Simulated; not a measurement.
**Collinear magnetic orders of CaNi2**

A self-consistent run ends on one state, which hangs on the start. Several orders of CaNi2 are therefore started and their energies compared.

Program: an electronic-structure code. Level of theory: PBEsol; plane-wave spin-polarised DFT, collinear, default PAW files, self-consistent single point. Results are calculated unless marked as measured.

## Step 1: The starting structure

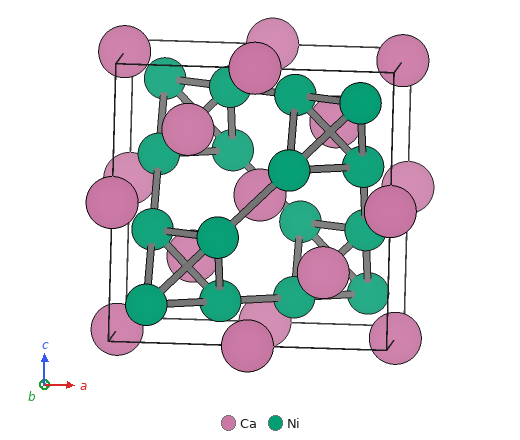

The cell as given, slightly off an axis (calcium pink, nickel teal). This picture shows the conventional cell, with its axes. Some periodic images of atoms are drawn too.

## Step 2: Order 1, typed as ferro ++++

The first start has every moment pointing the same way.

input.yaml reads:

```yaml
crystal:
  lattice:
    - [0.0, 3.5626648874, 3.5626648874]
    - [3.5626648874, 0.0, 3.5626648874]
    - [3.5626648874, 3.5626648874, 0.0]
  atoms:
    - { symbol: Ca, position: [0.0, 0.0, 0.0] }
    - { symbol: Ca, position: [0.25, 0.25, 0.25] }
    - { symbol: Ni, position: [0.625, 0.625, 0.625], spin: 1.0 }
    - { symbol: Ni, position: [0.125, 0.625, 0.625], spin: 1.0 }
    - { symbol: Ni, position: [0.625, 0.125, 0.625], spin: 1.0 }
    - { symbol: Ni, position: [0.625, 0.625, 0.125], spin: 1.0 }
magnetization:
  spin_polarized: true
kpoints:
  mp_grid: { grid: [10, 10, 10] }
hamiltonian:
  xc: pbesol
scf:
  occupations: { method: fermi_dirac, width: 0.1 }
checkpoint:
  write: ground.run
  compress: false
  write_wavefunctions: false
  write_every: 100000
```

On the command line:

```bash
$ dft run input.yaml --threads 4 --pin off --max-ram 8192MiB --backend cpu --events-out ev --progress --plain --runs-dir out
```

Numbers of over 12 decimals in the logs are rounded to 6 here.

The log of the run:

```text
Engine: dft, x86_64-unknown-linux-gnu
Pseudopotentials: kind: paw
Pseudopotential: Ca, paw, valence charge 10, recommended cutoff 420 eV (normal), Ca.paw
Pseudopotential: Ni, paw, valence charge 18, recommended cutoff 420 eV (normal), Ni.paw
Functional definition: PBEsol
  exchange = pbesol_x
  correlation = pbesol_c
Crystal: 6 atoms, lattice volume = 90.439 Å³
Basis set: ecut = 420 eV, 1807 PW (Γ)
Bands: 58, of which v1, the nominal top of the filled ones, is band 46 counted from 1 (45 counted from 0)
Symmetry: 48 space group operations
Space group: Fd-3m (ITA 227), of the structure as read, at distance tolerance 4.5e-5 Å
Magnetic group: BNS 227.128 (UNI 1630), of the structure as read, at distance tolerance 4.5e-5 Å
k-points: 47 of 1000
Non-local potential: Ca, projectors of the file, l = 0: 3, l = 1: 2, l = 2: 2
Non-local potential: Ni, projectors of the file, l = 0: 3, l = 1: 2, l = 2: 3, l = 3: 1
PAW form: soft (Blöchl's): semilocal exchange-correlation on the pseudo side does not see the compensation charge
PAW frozen core: Ca, regenerated for the run's functional, and the local potential with it (the file was generated under x = pbe(κ = 0.804, μ = 0.219515), c = pbe(β = 0.066725))
PAW frozen core: Ni, regenerated for the run's functional, and the local potential with it (the file was generated under x = pbe(κ = 0.804, μ = 0.219515), c = pbe(β = 0.066725))
PAW one-centre angular grid: Ca, 110 points (default); XC on 64 Gauss nodes
PAW one-centre angular grid: Ni, 590 points (default); XC on 64 Gauss nodes
Initial density: superposition of atomic densities (chi_scale 0.1, normalization cell, long waves kept (reshape's long-wave potential 0.00 eV rms))
Starting moments: Σ|m| = 4 μB on 4 of 6 sites
Initial wavefunctions: pseudopotential atomic-orbital guess
Functional: x = pbesol(κ = 0.804, μ = 0.123457), c = pbesol(β = 0.046)
SCF iter   1: F=—  HF=-26813.078204 eV  |F-HF|=—  |Δ(HF+E_count)|=         —  Δρ=1.36e-1 (↑1.36e-1 ↓8.28e-2)  dr2=3.42e1  dr2_m=7.31e-1  M=2.248 μB ∫|m|=2.845 μB  β_m=0.30  ethr=3.10e-3  ⟨swp⟩=9.1  Hψ=24758  notcnv=0
Mixer restart at iter 1: flushing history
preconditioner: auto → Kerker (q_TF=auto, 2.736 Å⁻¹)  [metal: Δε(μ)=0.009 eV  Ē_g=9.060 eV  σ=0.100 eV  W_gap=0.02  n_scr=26 (ndim 8)  ℏωp=29.2 eV  f_vac=0.000  D(μ)=7.65/eV (n_scr^D=88)]
spin=Collinear: Kerker preconditioning applied to the charge; magnetization (m = ρ↑ − ρ↓) channel mixes plain (no charge-response kernel on spin).
SCF iter   2: F=—  HF=-26803.613126 eV  |F-HF|=—  |Δ(HF+E_count)|=    9.47e0  Δρ=6.10e-2 (↑2.72e-2 ↓6.10e-2)  dr2=7.91e-1  dr2_m=1.37e0  M=1.523 μB ∫|m|=1.981 μB  β_m=0.29  ethr=3.10e-3  ⟨swp⟩=4.0  Hψ=12594  notcnv=0  defer=58
SCF iter   3: F=—  HF=-26804.955017 eV  |F-HF|=—  |Δ(HF+E_count)|=    1.34e0  Δρ=4.72e-2 (↑3.04e-2 ↓4.72e-2)  dr2=2.69e-1  dr2_m=1.16e0  M=1.291 μB ∫|m|=1.719 μB  β_m=0.32  ethr=8.60e-4  ⟨swp⟩=2.0  Hψ=9220  notcnv=0  defer=143
SCF iter   4: F=—  HF=-26806.995849 eV  |F-HF|=—  |Δ(HF+E_count)|=    2.04e0  Δρ=5.06e-2 (↑1.34e-2 ↓5.06e-2)  dr2=9.00e-1  dr2_m=7.92e-1  M=0.708 μB ∫|m|=1.034 μB  β_m=0.30  ethr=2.92e-4  ⟨swp⟩=2.1  Hψ=9178  notcnv=0  defer=143
SCF iter   5: F=—  HF=-26808.252459 eV  |F-HF|=—  |Δ(HF+E_count)|=    1.26e0  Δρ=2.43e-2 (↑2.43e-2 ↓1.35e-2)  dr2=8.41e-2  dr2_m=2.84e-1  M=0.395 μB ∫|m|=0.592 μB  β_m=0.79  ethr=2.92e-4  ⟨swp⟩=3.1  Hψ=11225  notcnv=0  defer=143
SCF iter   6: F=—  HF=-26808.475565 eV  |F-HF|=—  |Δ(HF+E_count)|=   2.23e-1  Δρ=1.32e-2 (↑2.46e-3 ↓1.32e-2)  dr2=1.16e-1  dr2_m=3.30e-2  M=-0.082 μB ∫|m|=0.126 μB  β_m=0.86  ethr=9.15e-5  ⟨swp⟩=2.7  Hψ=10380  notcnv=0  defer=189
SCF iter   7: F=—  HF=-26808.508269 eV  |F-HF|=—  |Δ(HF+E_count)|=   3.27e-2  Δρ=2.28e-3 (↑1.03e-3 ↓2.28e-3)  dr2=9.24e-3  dr2_m=3.89e-4  M=0.022 μB ∫|m|=0.039 μB  β_m=0.93  ethr=9.15e-5  ⟨swp⟩=2.1  Hψ=8443  notcnv=0  defer=189
SCF iter   8: F=—  HF=-26808.507884 eV  |F-HF|=—  |Δ(HF+E_count)|=   3.85e-4  Δρ=1.06e-3 (↑2.05e-4 ↓1.06e-3)  dr2=1.35e-3  dr2_m=1.79e-4  M=0.011 μB ∫|m|=0.021 μB  β_m=0.96  ethr=1.00e-5  ⟨swp⟩=1.0  Hψ=6136  notcnv=0  defer=189
SCF iter   9: F=—  HF=-26808.507776 eV  |F-HF|=—  |Δ(HF+E_count)|=   1.08e-4  Δρ=2.51e-4 (↑2.51e-4 ↓2.02e-4)  dr2=1.26e-5  dr2_m=3.99e-5  M=0.004 μB ∫|m|=0.008 μB  β_m=0.98  ethr=1.47e-6  ⟨swp⟩=1.8  Hψ=6389  notcnv=0  defer=190
SCF iter  10: F=—  HF=-26808.507773 eV  |F-HF|=—  |Δ(HF+E_count)|=   3.02e-6  Δρ=9.98e-5 (↑9.98e-5 ↓8.28e-5)  dr2=2.61e-5  dr2_m=6.42e-8  M=0.000 μB ∫|m|=0.001 μB  β_m=0.99  ethr=1.37e-8  ⟨swp⟩=2.0  Hψ=8857  notcnv=0  defer=190
SCF iter  11: F=—  HF=-26808.507773 eV  |F-HF|=—  |Δ(HF+E_count)|=   2.55e-7  Δρ=4.25e-5 (↑3.82e-5 ↓4.25e-5)  dr2=5.40e-6  dr2_m=7.73e-9  M=-0.000 μB ∫|m|=0.000 μB  β_m=1.00  ethr=1.37e-8  ⟨swp⟩=2.0  Hψ=6732  notcnv=0  defer=190
SCF iter  12: F=—  HF=-26808.507773 eV  |F-HF|=—  |Δ(HF+E_count)|=   3.35e-7  Δρ=8.45e-6 (↑8.45e-6 ↓7.37e-6)  dr2=1.81e-7  dr2_m=6.12e-10  M=0.000 μB ∫|m|=0.000 μB  β_m=1.00  ethr=5.87e-9  ⟨swp⟩=2.0  Hψ=6566  notcnv=0  defer=190
SCF iter  13: F=—  HF=-26808.507773 eV  |F-HF|=—  |Δ(HF+E_count)|=   1.03e-8  Δρ=4.26e-7 (↑2.98e-7 ↓4.26e-7)  dr2=3.05e-10  dr2_m=1.91e-11  M=0.000 μB ∫|m|=0.000 μB  β_m=1.00  ethr=1.97e-10  ⟨swp⟩=2.0  Hψ=6982  notcnv=0  defer=190
SCF iter  14: F=-26808.507773 eV  HF=-26808.507773 eV  |F-HF|=3.60e-10  |Δ(HF+E_count)|=  1.56e-10  Δρ=3.96e-7 (↑3.79e-7 ↓3.96e-7)  dr2=3.37e-10  dr2_m=1.56e-13  M=-0.000 μB ∫|m|=0.000 μB  ethr=1.00e-12  ⟨swp⟩=1.1  Hψ=15573  notcnv=0
SCF 1 converged in 14 iterations: F = -26808.507773 eV  dr2 = 3.37e-10
  greatest PAW one-centre occupation: 1.001 electrons in one spin orbital (limit 2), on the Ni atom at site 5 (counted from 0), in its partial waves of l = 1
WARN: the starting moments were not kept: the SCF closed with an absolute magnetisation of 5.2e-7 μB, where they sum to 4 μB in size (4 sites). That is at most 0.1 of that sum. Measured as dr2_m measures the in/out step, that magnetisation stands 1.0e-13 eV from none, at or under the dr2_threshold of 1.0e-7 eV: it is no larger than a step whose dr2_m would equal this threshold. The system may hold no moment; this SCF [...]
SCF converged after 14 iterations
Magnetization: -0.0000 μB (46.0000 up, 46.0000 down)
Absolute magnetization: 0.0000 μB (∫|ρ↑−ρ↓|, with the PAW one-centre terms)
Spin contamination: 0.0000 ħ² per cell (⟨S²⟩ above its minimum at these occupations)
Per-site moments (μB) at R_I (Å): [(-2.4759970996133962e-8, 1.218527), (-2.475997084251955e-8, 1.218527), (-7.750950431452816e-8, 1.039164), (-7.750950388567615e-8, 1.039164), (-7.750950425351414e-8, 1.039164), (-7.750950374624204e-8, 1.039164)]
Free energy (F): -26808.507773 eV
Harris-Foulkes:  -26808.507773 eV  (|F-HF|=3.60e-10)
Internal energy: -26808.337945 eV  (E = F + TS)
E sigma→0 (E₀):  -26808.422859 eV
Entropy (-TS):   -0.169828 eV (-28.305 meV/atom)
Fermi energy:    13.429991 eV
--- Per-component energies (eV) ---
  E_band       = -1592.802544
  E_kinetic    = 1698.101480
  E_local      = -18465.301729  (includes V_loc(G=0)·N_el)
  E_nonlocal   = 2682.303517
  E_hartree    = 7755.136707
  E_xc         = -610.200239
  E_vxc        = -778.854567  (∫ρ·V_xc dr)
  E_paw        = -8061.495830  (= ΣΔE_a)
  E_vpaw       = -2239.329458  (= ΣTr[D̂ρ^β])
  E_aug_tail   = 0.001747  (compensation charges beyond the density's cutoff)
  E_ewald      = -11807.910343
  E_core_change = 1.026744  (= ΣΔE_core)
  E_smearing   = -0.169828  (= −TS)
  E_closure    = 0.000000  (closes the sum)
  Σ components = -26808.507773   (vs F -26808.507773, Δ=0.00e0)
```

Wall time 15 s (4 threads of Intel Xeon Platinum 8488C (Sapphire Rapids), shared host); peak memory 0.79 GiB.

The column dr2 measures how far the density is from self-consistency, as an energy; F and HF (Harris–Foulkes) agree once it is small.

The site moment vanishes on all atoms.

The run ends non-magnetic by the rule used here (no moment over 0.15 μB; the largest is 0.000).

## Step 3: Run 2 (antiferro ++−−)

Now an order with opposed moments, at the same cutoff and smearing.

input.yaml, the sections that differ from step 2:

```yaml
crystal:
  lattice:
    - [0.0, 3.5626648874, 3.5626648874]
    - [3.5626648874, 0.0, 3.5626648874]
    - [3.5626648874, 3.5626648874, 0.0]
  atoms:
    - { symbol: Ca, position: [0.0, 0.0, 0.0] }
    - { symbol: Ca, position: [0.25, 0.25, 0.25] }
    - { symbol: Ni, position: [0.625, 0.625, 0.625], spin: 1.0 }
    - { symbol: Ni, position: [0.125, 0.625, 0.625], spin: 1.0 }
    - { symbol: Ni, position: [0.625, 0.125, 0.625], spin: -1.0 }
    - { symbol: Ni, position: [0.625, 0.625, 0.125], spin: -1.0 }
output:
  write_density: true
  write_potential: true
  elf: true
  volumetric_format: npy
# magnetization, kpoints, hamiltonian, scf, checkpoint: as in step 2
```

The log of the run:

```text
[...]
Crystal: 6 atoms, lattice volume = 90.439 Å³
Basis set: ecut = 420 eV, 1807 PW (Γ)
Bands: 58, of which v1, the nominal top of the filled ones, is band 46 counted from 1 (45 counted from 0)
Symmetry: 8 space group operations
[...]
k-points: 171 of 1000
[...]
Starting moments: Σ|m| = 4 μB on 4 of 6 sites
Starting magnetic order: altermagnet, d-wave, planar spin-momentum locking; spin-degenerate planes through Γ normal to [1 -1 1], [1 1 -1] of the run's lattice
[...]
SCF iter   1: F=—  HF=-26813.263557 eV  |F-HF|=—  |Δ(HF+E_count)|=         —  Δρ=1.26e-1 (↑1.26e-1 ↓1.26e-1)  dr2=3.39e1  dr2_m=3.39e0  M=0.003 μB ∫|m|=1.384 μB  β_m=0.30  ethr=3.10e-3  ⟨swp⟩=8.8  Hψ=90701  notcnv=0  defer=48
[...]
SCF iter  15: F=-26808.507773 eV  HF=-26808.507773 eV  |F-HF|=1.13e-8  |Δ(HF+E_count)|=   2.53e-9  Δρ=2.07e-6 (↑2.07e-6 ↓1.94e-6)  dr2=1.24e-8  dr2_m=4.87e-12  M=0.000 μB ∫|m|=0.000 μB  ethr=2.43e-11  ⟨swp⟩=7.8  Hψ=66223  notcnv=0
SCF 1 converged in 15 iterations: F = -26808.507773 eV  dr2 = 1.24e-8
[...]
SCF converged after 15 iterations
Magnetization: 0.0000 μB (46.0000 up, 46.0000 down)
Absolute magnetization: 0.0000 μB (∫|ρ↑−ρ↓|, with the PAW one-centre terms)
[...]
Per-site moments (μB) at R_I (Å): [(-1.8436313246917715e-8, 1.218527), (-1.843631341051701e-8, 1.218527), (-5.123681170871956e-7, 1.039164), (-5.123681173338802e-7, 1.039164), (7.64346576526073e-7, 1.039164), (7.643465767867037e-7, 1.039164)]
Free energy (F): -26808.507773 eV
[...]
Internal energy: -26808.337947 eV  (E = F + TS)
E sigma→0 (E₀):  -26808.422860 eV
Entropy (-TS):   -0.169826 eV (-28.304 meV/atom)
Fermi energy:    13.429975 eV
[...]
--- Band table (eV; the first three rows and the last of 342) ---
  k-point 0 ↑: bands = [... 42 lower, 13.5674, 13.5674, 13.5674, 13.9222, 13.9222, 14.0322, 14.0322, 14.0322, ... 8 higher]
  k-point 1 ↑: bands = [... 42 lower, 13.3089, 13.3089, 13.5674, 13.7047, 14.0814, 14.0814, 14.1189, 14.2774, ... 8 higher]
  k-point 2 ↑: bands = [... 42 lower, 12.8654, 13.0151, 13.0151, 13.5673, 14.1384, 14.4016, 14.4016, 14.6332, ... 8 higher]
  k-point 170 ↓: bands = [... 42 lower, 12.4888, 12.5028, 12.8622, 13.0266, 13.4702, 13.8789, 15.7713, 15.9881, ... 8 higher]
```

The job ended after 77 s (4 threads; peak memory 2 GiB).

The site moment vanishes on all atoms.

The run ends non-magnetic by the rule used here (no moment over 0.15 μB; the largest is 0.000).

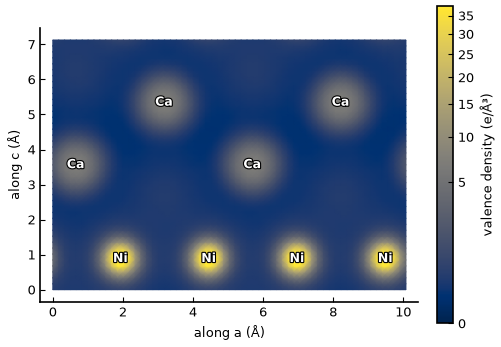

Valence density in the ac plane of a cell with a along [110], b along [-110] and c along [001] of the cube at fractional y = 0.000, with atoms of Ca and Ni within 0.2 Å of it. It is the smooth field of the valence electrons, not physical close to the nuclei. The map starts off the cell's origin, so that atoms lie inside it. The colour scale is stretched toward low values.

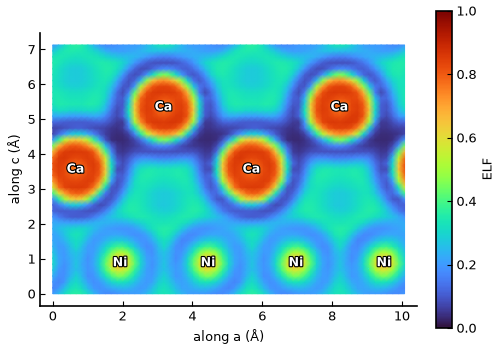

ELF in the ac plane of a cell with a along [110], b along [-110] and c along [001] of the cube at fractional y = 0.000, with atoms of Ca and Ni within 0.2 Å of it. It is the smooth field of the valence electrons, not physical close to the nuclei. The map starts off the cell's origin, so that atoms lie inside it.

## Step 4: Summary of results

- lowest state found: non-magnetic
- starts that kept a moment: 0 of 2

**Reading.** None of the 2 starts keeps a moment, so these runs find no magnetism at this level; orders in larger cells may still exist. The runs' energies spread over under 0.001 meV an atom.

What this leaves open: Only free energies at a smearing of 0.1 eV are compared; with states at the Fermi level the differences shift at zero width. Only 1 distinct end states were reached, which is no proof of the ground state: further patterns and wavevectors are not in the ranking. The cell is a computed entry of a database, at its computed volume; whether it is the phase that this substance takes at low temperature was not checked, so the results belong to this structure alone.

[Logs and program files are shortened in this print: banners, set-up blocks, solver, clock and traceback lines can be left out without a mark of their own.]

[Logs are printed without paths, hosts, clocks, repeated set-up lines and the standing remarks that a program may print on its own settings, such as how far it seeks lower states.]

[Hosts, paths, dates, database ids (printed as entryN), source tags and the programs' standing remarks are cut or masked in the printed files.]

[Where a cell is said to come from a database of computed structures, the database is the Materials Project.]
